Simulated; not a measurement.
Run report: Rh, single-point calculation

- system: Rh (slab, 16 atoms in the cell)
- method: DFT PBE, scalar-relativistic, plane waves, PAW, no spin polarisation

The structure derives from an entry of the Crystallography Open Database. It belongs to a series of runs on one base structure; here: the slab alone at its places under the adsorbate. Figures and captions count atoms from 1; the log counts them from 0 in places.

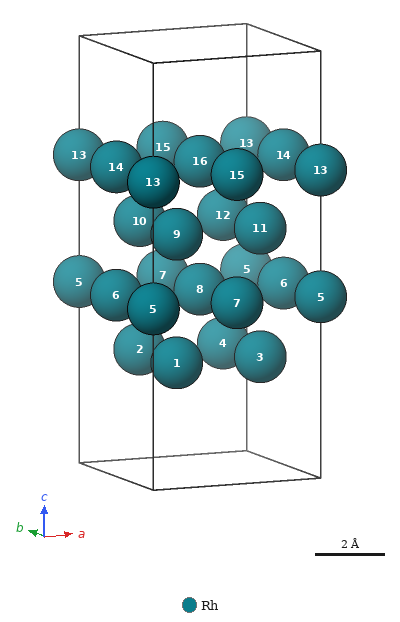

The structure as given in the input (spheres-only view of the cell of the calculation, with the vacuum cut short, seen slightly off an axis; atoms are numbered from 1 in the order of the input).

The input:
```yaml
crystal:
  lattice:
    - [5.3783956, 0.0, 0.0]
    - [0.0, 5.3783956, 0.0]
    - [0.0, 0.0, 25.5246501312]
  atoms:
    - { symbol: Rh, position: [0.25, 0.25, 0.3330114206] }
    - { symbol: Rh, position: [0.25, 0.75, 0.3330114206] }
    - { symbol: Rh, position: [0.75, 0.25, 0.3330114206] }
    - { symbol: Rh, position: [0.75, 0.75, 0.3330114206] }
    - { symbol: Rh, position: [0.0, 0.0, 0.4075099949] }
    - { symbol: Rh, position: [0.0, 0.5, 0.4075099949] }
    - { symbol: Rh, position: [0.5, 0.0, 0.4075099949] }
    - { symbol: Rh, position: [0.5, 0.5, 0.4075099949] }
    - { symbol: Rh, position: [0.2506253267, 0.2506253267, 0.4831160228] }
    - { symbol: Rh, position: [0.2506253267, 0.7493746733, 0.4831160228] }
    - { symbol: Rh, position: [0.7493746733, 0.2506253267, 0.4831160228] }
    - { symbol: Rh, position: [0.7493746733, 0.7493746733, 0.4831160228] }
    - { symbol: Rh, position: [0.0, 0.0, 0.5554463152] }
    - { symbol: Rh, position: [0.0, 0.5, 0.5573219084] }
    - { symbol: Rh, position: [0.5, 0.0, 0.5573219084] }
    - { symbol: Rh, position: [0.5, 0.5, 0.556800043] }
basis:
  ecutwfc: 420.0
  fft_grid_basis: typed
kpoints:
  mp_grid: { grid: [5, 5, 1] }
hamiltonian:
  xc: pbe
  pseudopotentials: { kind: paw }
scf:
  occupations: { method: gaussian, width: 0.1 }
output:
  forces: true
  eigenvalues: true
  write_density: true
  volumetric_format: npy
efield:
  axis: 3
  dipole_correction: true
  ramp_width: 0.04
```

Run on 4 threads of Arm Neoverse V2, 24 GiB of memory available, shared host.

Launch command:
```bash
dft run input.yaml --threads 4 --pin off --max-ram 8847MiB --backend cpu --events-out ev --progress --plain --runs-dir out
```

The program's output:
```
Engine: dft, aarch64-unknown-linux-gnu
Pseudopotentials: kind: paw
Pseudopotential: Rh, paw, valence charge 17, recommended cutoff 420 eV (normal), Rh.paw
Functional definition: PBE
  parameter kappa = 0.804
  parameter beta = 0.06672455060314922
  exchange = pbe_x(kappa = kappa, mu = beta*pi^2/3)
  correlation = pbe_c(beta = beta)
Crystal: 16 atoms, lattice volume = 738.355 Å³
Basis set: ecut = 420 eV, 14381 PW (Γ), exchange–correlation on 72×72×360 points (8 copies of the dense FFT grid, shifted against one another)
Bands: 164, of which v1, the nominal top of the filled ones, is band 136 counted from 1 (135 counted from 0)
Symmetry: 8 space group operations
Space group: P4mm (ITA 99), of the structure as read, at distance tolerance 9.0e-5 Å
k-points: 6 of 25
Non-local potential: Rh, projectors of the file, l = 0: 3, l = 1: 2, l = 2: 2, l = 3: 1
PAW form: soft (Blöchl's): semilocal exchange-correlation on the pseudo side does not see the compensation charge
PAW one-centre angular grid: Rh, 590 points (default); XC on 64 Gauss nodes
Initial density: superposition of atomic densities (neutral atoms: chi_scale 0, normalization atom), corrected by the library's trained network
Initial wavefunctions: pseudopotential atomic-orbital guess
Functional: x = pbe(κ = 0.804, μ = 0.2195149727645171), c = pbe(β = 0.06672455060314922)
SCF iter   1: F=—  HF=-102437.427605 eV  |F-HF|=—  |Δ(HF+E_count)|=         —  Δρ=4.63e-3  dr2=3.60e-1  ethr=1.77e-3  p=0.003 e·Å  D=6.89e-4 V/Å  ΔV_dip=-0.02 eV  dr2_dipole=6.89e-4  V_vac-E_F(+/−)=4.76/4.78 eV  ⟨swp⟩=8.2  Hψ=4121  notcnv=0  defer=8
efield: sawtooth ramp at fractional position 0.9252 (placed from the atoms, in the widest stretch of the axis that holds none; the zero of the levels goes with the place), width 0.0400; the density the first Hamiltonian is built on has a dipole p = 0.003 e·Å; the dipole correction subtracts the counter field D = 6.89e-4 V/Å, which shifts the + side's vacuum level by -0.02 eV against the − side's; the planar-averaged density in the ramp window peaks in size at 6.9e-6 e/Å³
preconditioner: auto → LDOS  [metal: Δε(μ)=0.001 eV  Ē_g=5.121 eV  σ=0.100 eV  W_gap=0.01  n_scr=138 (ndim 8)  ℏωp=16.4 eV  f_vac=0.637  D(μ)=35.65/eV (n_scr^D=340)  β→1.0]
SCF iter   2: F=—  HF=-102437.437894 eV  |F-HF|=—  |Δ(HF+E_count)|=   1.03e-2  Δρ=4.16e-3  dr2=1.33e-1  ethr=1.32e-4  p=0.000 e·Å  D=7.05e-5 V/Å  ΔV_dip=-0.00 eV  dr2_dipole=1.88e-4  V_vac-E_F(+/−)=5.06/5.06 eV  ⟨swp⟩=2.3  Hψ=1866  notcnv=0  defer=70
SCF iter   3: F=—  HF=-102437.424538 eV  |F-HF|=—  |Δ(HF+E_count)|=   1.34e-2  Δρ=9.88e-4  dr2=2.48e-2  ethr=4.88e-5  p=0.001 e·Å  D=2.52e-4 V/Å  ΔV_dip=-0.01 eV  dr2_dipole=4.34e-6  V_vac-E_F(+/−)=5.02/5.02 eV  ⟨swp⟩=2.0  Hψ=1328  notcnv=0  defer=70
SCF iter   4: F=—  HF=-102437.423179 eV  |F-HF|=—  |Δ(HF+E_count)|=   1.36e-3  Δρ=4.50e-4  dr2=1.65e-3  ethr=9.10e-6  p=0.000 e·Å  D=1.01e-4 V/Å  ΔV_dip=-0.00 eV  dr2_dipole=3.03e-7  V_vac-E_F(+/−)=5.06/5.06 eV  ⟨swp⟩=2.3  Hψ=1316  notcnv=0  defer=70
SCF iter   5: F=—  HF=-102437.423042 eV  |F-HF|=—  |Δ(HF+E_count)|=   1.37e-4  Δρ=9.14e-5  dr2=2.54e-4  ethr=6.05e-7  p=0.000 e·Å  D=7.19e-5 V/Å  ΔV_dip=-0.00 eV  dr2_dipole=1.58e-10  V_vac-E_F(+/−)=5.07/5.07 eV  ⟨swp⟩=2.0  Hψ=1323  notcnv=0  defer=70
SCF iter   6: F=—  HF=-102437.423134 eV  |F-HF|=—  |Δ(HF+E_count)|=   9.23e-5  Δρ=3.15e-5  dr2=1.48e-5  ethr=9.33e-8  p=0.000 e·Å  D=4.39e-5 V/Å  ΔV_dip=-0.00 eV  dr2_dipole=6.79e-7  V_vac-E_F(+/−)=5.08/5.08 eV  ⟨swp⟩=2.0  Hψ=1165  notcnv=0  defer=70
SCF iter   7: F=—  HF=-102437.422538 eV  |F-HF|=—  |Δ(HF+E_count)|=   5.96e-4  Δρ=1.20e-5  dr2=1.90e-6  ethr=5.45e-9  p=0.000 e·Å  D=3.60e-5 V/Å  ΔV_dip=-0.00 eV  dr2_dipole=1.17e-7  V_vac-E_F(+/−)=5.08/5.08 eV  ⟨swp⟩=2.3  Hψ=1531  notcnv=0  defer=66
SCF iter   8: F=—  HF=-102437.422539 eV  |F-HF|=—  |Δ(HF+E_count)|=   1.12e-6  Δρ=5.04e-6  dr2=3.92e-7  ethr=6.97e-10  p=0.000 e·Å  D=2.86e-5 V/Å  ΔV_dip=-0.00 eV  dr2_dipole=8.64e-9  V_vac-E_F(+/−)=5.08/5.08 eV  ⟨swp⟩=2.0  Hψ=1215  notcnv=0  defer=66
SCF iter   9: F=-102437.422540 eV  HF=-102437.422540 eV  |F-HF|=1.10e-7  |Δ(HF+E_count)|=   4.82e-7  Δρ=2.02e-6  dr2=3.30e-8  ethr=3.68e-11  p=0.000 e·Å  D=2.99e-5 V/Å  ΔV_dip=-0.00 eV  dr2_dipole=2.73e-11  V_vac-E_F(+/−)=5.08/5.08 eV  ⟨swp⟩=28.8  Hψ=4637  notcnv=0
the search or the solves at the SCF's close seem to have found levels that the self-consistency loop had missed (the run counts 1). By its estimate they hold under 1e-12 electrons; where the run keeps them, the occupations were computed again with them
SCF 1 converged in 9 iterations: F = -102437.422540 eV  dr2 = 3.30e-8
  greatest PAW one-centre occupation: 1.000 electrons in one spin orbital (limit 2), on the Rh atom at site 11 (counted from 0), in its partial waves of l = 0
SCF converged after 9 iterations
Free energy (F): -102437.422540 eV
Harris-Foulkes:  -102437.422540 eV  (|F-HF|=1.10e-7)
Internal energy: -102437.247982 eV  (E = F + TS)
E sigma→0 (E₀):  -102437.335261 eV
Entropy (-TS):   -0.174558 eV (-10.910 meV/atom)
Fermi energy:    3.094191 eV
Dipole field:    D = 0.000026 V/Å  (p = 0.000107 e·Å, saw-weighted, corrected)
Work function:   Φ+ = 5.0825 eV   Φ− = 5.0832 eV
Levels:          The Fermi level and band energies are counted from a zero that moves with the ramp; work functions are not
--- Per-component energies (eV) ---
  E_band       = -6500.023790
  E_kinetic    = 9155.239285
  E_local      = -517462.873123  (includes V_loc(G=0)·N_el)
  E_nonlocal   = 5691.332480
  E_hartree    = 252449.365775
  E_xc         = -3534.458415
  E_vxc        = -4434.855527  (∫ρ·V_xc dr)
  E_paw        = -57396.937222  (= ΣΔE_a)
  E_vpaw       = -4347.655204  (= ΣTr[D̂ρ^β])
  E_aug_tail   = 0.013761  (compensation charges beyond the density's cutoff)
  E_efield     = 0.000000  (sawtooth field / dipole correction)
  E_vefield    = 0.000014  (∫n·V_field dr)
  E_ewald      = 208661.069477
  E_smearing   = -0.174558  (= −TS)
  E_closure    = -0.000000  (closes the sum)
  Σ components = -102437.422540   (vs F -102437.422540, Δ=0.00e0)
--- Forces (eV/Å), atoms counted from 1 ---
  atom   1  Rh    -0.00135044    -0.00135044     0.25493168
  atom   2  Rh    -0.00135044     0.00135044     0.25493168
  atom   3  Rh     0.00135044    -0.00135044     0.25493168
  atom   4  Rh     0.00135044     0.00135044     0.25493168
  atom   5  Rh    -0.00000000     0.00000000    -0.23387197
  atom   6  Rh    -0.00000000     0.00000000    -0.25528235
  atom   7  Rh    -0.00000000     0.00000000    -0.25528235
  atom   8  Rh    -0.00000000     0.00000000    -0.29581342
  atom   9  Rh    -0.02953034    -0.02953034     0.10593479
  atom  10  Rh    -0.02953034     0.02953034     0.10593479
  atom  11  Rh     0.02953034    -0.02953034     0.10593479
  atom  12  Rh     0.02953034     0.02953034     0.10593479
  atom  13  Rh     0.00000000     0.00000000     0.17115892
  atom  14  Rh     0.00000000     0.00000000    -0.24840141
  atom  15  Rh     0.00000000     0.00000000    -0.24840141
  atom  16  Rh     0.00000000     0.00000000    -0.07763621
  max |Σ_I F_I| component: 6.43e-5 eV/Å
--- Band table (eV; the first three rows and the last of 6) ---
  k-point 0: bands = ["-75.7203", "-75.6572", "-75.6572", "-75.6473", "-75.6358", "-75.6229", "-75.6200", "-75.5916", "-75.0719", "-75.0439", "-75.0437", "-75.0153", "-75.0082", "-75.0082", "-74.9897", "-74.9709", "-43.8478", "-43.8415", "-43.8254", "-43.8254", "-43.8097", "-43.8097", "-43.7717", "-43.6224", "-43.6224", "-43.5355", "-43.5355", "-43.5209", "-43.5146", "-43.5104", "-43.4860", "-43.4650", "-43.4209", "-43.4209", "-43.3347", "-43.3296", "-43.3021", "-43.3021", "-43.2969", "-43.2969",
      "-43.1326", "-43.1326", "-43.1230", "-43.1230", "-43.1136", "-43.1111", "-43.1058", "-43.1058", "-42.8383", "-42.8180", "-42.8033", "-42.7952", "-42.7951", "-42.7951", "-42.7914", "-42.7841", "-42.7841", "-42.7733", "-42.7733", "-42.7708", "-42.7688", "-42.7688", "-42.7492", "-42.7481", "-4.0632", "-2.8085", "-2.6462", "-2.6160", "-2.4339", "-2.4339", "-2.4326", "-2.4237", "-2.4094", "-2.3168", "-2.2331", "-2.2331", "-1.8423", "-1.6006", "-1.5220", "-1.4923",
      "-1.2212", "-1.2030", "-1.2030", "-1.2020", "-0.8606", "-0.8606", "-0.5784", "-0.1618", "-0.1618", "-0.1601", "-0.1593", "-0.0396", "0.1596", "0.1596", "0.1689", "0.1717", "0.4240", "0.4240", "0.4302", "0.4511", "0.5249", "0.5249", "0.9449", "0.9616", "0.9734", "0.9734", "1.1324", "1.1324", "1.3500", "1.3989", "1.3989", "1.4020", "1.4850", "1.5997", "1.5997", "1.8674", "2.0316", "2.4032", "2.5605", "2.5695",
      "2.8500", "2.8500", "2.8542", "2.8791", "2.8851", "2.8851", "2.8866", "2.9082", "2.9301", "2.9899", "2.9899", "3.1575", "3.1575", "3.4140", "3.4154", "3.5645", "3.5759", "3.5759", "3.5765", "3.5877", "3.7645", "3.8799", "3.8799", "4.0440", "4.1258", "4.1560", "4.6347", "4.6607", "5.0282", "5.0429", "5.0429", "5.0578", "5.5925", "6.0482", "6.0482", "6.0524", "6.0689", "7.7377", "7.7377", "8.0843",
      "8.1525", "8.8297", "8.8484", "8.8769"]
  k-point 1: bands = ["-75.7150", "-75.6647", "-75.6537", "-75.6450", "-75.6341", "-75.6236", "-75.6212", "-75.5951", "-75.0693", "-75.0436", "-75.0405", "-75.0149", "-75.0116", "-75.0046", "-74.9930", "-74.9745", "-43.8358", "-43.8150", "-43.8132", "-43.7999", "-43.7938", "-43.7902", "-43.7628", "-43.6245", "-43.6125", "-43.5492", "-43.5364", "-43.5175", "-43.5125", "-43.5049", "-43.4872", "-43.4825", "-43.4142", "-43.4139", "-43.3678", "-43.3450", "-43.3390", "-43.3381", "-43.2970", "-43.2956",
      "-43.1305", "-43.1212", "-43.1097", "-43.1078", "-43.1059", "-43.0927", "-43.0802", "-43.0740", "-42.8373", "-42.8280", "-42.8183", "-42.8110", "-42.8039", "-42.7987", "-42.7949", "-42.7931", "-42.7916", "-42.7875", "-42.7846", "-42.7795", "-42.7720", "-42.7711", "-42.7706", "-42.7510", "-3.8160", "-2.6285", "-2.4831", "-2.4535", "-2.4203", "-2.3453", "-2.2510", "-2.2498", "-2.2315", "-2.1366", "-2.1318", "-2.1280", "-1.7009", "-1.4019", "-1.3398", "-1.3350",
      "-1.3126", "-1.2492", "-1.1137", "-1.1098", "-0.8377", "-0.8272", "-0.4811", "-0.4570", "-0.3910", "-0.3827", "-0.0829", "0.0884", "0.1283", "0.1494", "0.1943", "0.3687", "0.4001", "0.4002", "0.4178", "0.5205", "0.5337", "0.5748", "0.7229", "0.7403", "0.7910", "0.8470", "1.0013", "1.0462", "1.0500", "1.4220", "1.4769", "1.5320", "1.5426", "1.7086", "1.7311", "1.9903", "2.2260", "2.2932", "2.2981", "2.3773",
      "2.4292", "2.4633", "2.4645", "2.4689", "2.4723", "2.6270", "2.8024", "2.9986", "3.0061", "3.1279", "3.1382", "3.1861", "3.2004", "3.2395", "3.2514", "3.2768", "3.3585", "3.4739", "3.4805", "3.4907", "3.4922", "3.6291", "3.6894", "3.7406", "3.7586", "3.9511", "4.1817", "4.2137", "4.2253", "4.7839", "5.2636", "5.8877", "5.8937", "6.2678", "6.2816", "6.5051", "7.5492", "7.6670", "7.6703", "8.3239",
      "8.3711", "9.0642", "9.0747", "9.0988"]
  k-point 2: bands = ["-75.7007", "-75.6818", "-75.6444", "-75.6396", "-75.6345", "-75.6329", "-75.6146", "-75.6041", "-75.0639", "-75.0451", "-75.0316", "-75.0206", "-75.0107", "-75.0010", "-74.9953", "-74.9838", "-43.8127", "-43.7930", "-43.7900", "-43.7708", "-43.7510", "-43.7432", "-43.7236", "-43.6119", "-43.5986", "-43.5667", "-43.5492", "-43.5299", "-43.5227", "-43.4902", "-43.4728", "-43.4472", "-43.4438", "-43.4405", "-43.4202", "-43.4174", "-43.3957", "-43.3704", "-43.2934", "-43.2925",
      "-43.1281", "-43.1192", "-43.1063", "-43.1054", "-43.0311", "-43.0092", "-43.0019", "-42.9873", "-42.9201", "-42.9002", "-42.8957", "-42.8766", "-42.8280", "-42.8149", "-42.7953", "-42.7947", "-42.7933", "-42.7888", "-42.7880", "-42.7790", "-42.7751", "-42.7751", "-42.7648", "-42.7572", "-3.1862", "-2.5730", "-2.3282", "-2.2167", "-2.0369", "-2.0096", "-1.9271", "-1.9097", "-1.9072", "-1.8873", "-1.8373", "-1.6245", "-1.6039", "-1.5823", "-1.4665", "-1.3870",
      "-1.3765", "-0.8868", "-0.8579", "-0.8207", "-0.7973", "-0.7837", "-0.7631", "-0.7458", "-0.6426", "-0.1538", "-0.1410", "-0.1208", "-0.0442", "0.1070", "0.3277", "0.3990", "0.5092", "0.5223", "0.5772", "0.5800", "0.6724", "0.6950", "0.7097", "0.7970", "0.8657", "0.9331", "0.9455", "1.1385", "1.1544", "1.1630", "1.2230", "1.2800", "1.5662", "1.5747", "1.6083", "1.6104", "1.7666", "1.8556", "1.9393", "1.9590",
      "1.9622", "2.2029", "2.2173", "2.2263", "2.2268", "2.2865", "2.3129", "2.3158", "2.5599", "2.5605", "2.6461", "2.6803", "2.8646", "3.0479", "3.0952", "3.1052", "3.1252", "3.1481", "3.3945", "3.3993", "3.6049", "3.6482", "3.6919", "3.7200", "3.7317", "3.7318", "3.8376", "3.8458", "3.9060", "4.4563", "5.9040", "6.7804", "6.7920", "7.0121", "7.3329", "7.3413", "7.3719", "7.3846", "7.8496", "8.8072",
      "8.8248", "9.0134", "9.0383", "9.0831"]
  k-point 5: bands = ["-75.6827", "-75.6667", "-75.6645", "-75.6506", "-75.6312", "-75.6277", "-75.6172", "-75.6122", "-75.0574", "-75.0375", "-75.0191", "-75.0150", "-75.0109", "-75.0079", "-75.0079", "-74.9965", "-43.7174", "-43.7134", "-43.7095", "-43.7019", "-43.6900", "-43.6884", "-43.6767", "-43.6406", "-43.5971", "-43.5588", "-43.5553", "-43.5538", "-43.5455", "-43.5330", "-43.5308", "-43.5099", "-43.4624", "-43.4305", "-43.4300", "-43.4109", "-43.4099", "-43.3938", "-43.3937", "-43.3807",
      "-43.0234", "-43.0232", "-43.0108", "-43.0093", "-42.9986", "-42.9970", "-42.9931", "-42.9919", "-42.9151", "-42.9114", "-42.9023", "-42.9006", "-42.8923", "-42.8903", "-42.8851", "-42.8838", "-42.8231", "-42.8103", "-42.7943", "-42.7938", "-42.7865", "-42.7822", "-42.7820", "-42.7785", "-2.3743", "-1.9011", "-1.8881", "-1.7896", "-1.5851", "-1.5277", "-1.4965", "-1.4693", "-1.4681", "-1.3258", "-1.2961", "-1.2746", "-1.1792", "-1.1572", "-1.0396", "-1.0350",
      "-0.8650", "-0.8618", "-0.8280", "-0.8171", "-0.7595", "-0.5681", "-0.4690", "-0.4508", "-0.4459", "-0.4013", "-0.3273", "-0.3263", "-0.2707", "-0.2582", "-0.1107", "-0.0787", "0.1641", "0.2514", "0.2545", "0.4636", "0.5012", "0.5071", "0.5426", "0.7861", "0.8192", "0.8845", "1.1063", "1.1366", "1.1462", "1.1735", "1.2028", "1.3707", "1.3760", "1.3814", "1.3894", "1.4963", "1.6229", "1.6345", "1.7566", "1.7613",
      "1.7720", "1.7781", "1.8008", "1.9267", "2.0782", "2.0932", "2.1543", "2.1920", "2.2892", "2.3085", "2.3778", "2.3975", "2.4345", "2.6297", "2.6341", "2.7179", "2.7753", "2.7758", "2.9312", "2.9345", "2.9467", "2.9576", "2.9901", "3.3899", "3.5820", "3.7069", "3.7421", "3.7461", "3.7916", "4.2678", "4.2763", "5.1790", "5.2622", "6.1495", "6.1636", "7.2524", "7.3141", "8.2968", "8.3088", "8.9320",
      "9.3862", "9.8712", "9.9417", "9.9899"]
```

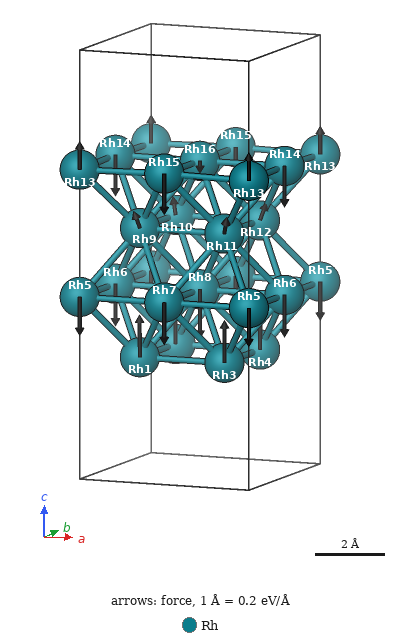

Forces on the atoms as black arrows (ball-and-stick view of the cell of the calculation, with the vacuum cut short, seen slightly off an axis; atoms are numbered from 1 in the order of the input). The largest act on Rh8 (0.30 eV/Å); Rh1, Rh2, Rh3, Rh4, Rh6, Rh7 (0.26 eV/Å); Rh14, Rh15 (0.25 eV/Å); Rh5 (0.23 eV/Å), among others. The geometry is not a stationary point of this energy.

Summary:

| quantity | value |
| --- | --- |
| outcome | converged |
| electrons treated | 272 |
| free energy | −102437.4225 eV |
| work function, top face | 5.08 eV |
| work function, bottom face | 5.08 eV |
| Fermi energy | 3.094 eV |
| gap on the k-point mesh | none (metallic) |
| work function (upper face) | 5.08 eV |
| largest force (length of the vector) | 0.296 eV/Å |
| wall time | 31 s (CPU time 2 min) |
| peak memory | 2.4 GiB |
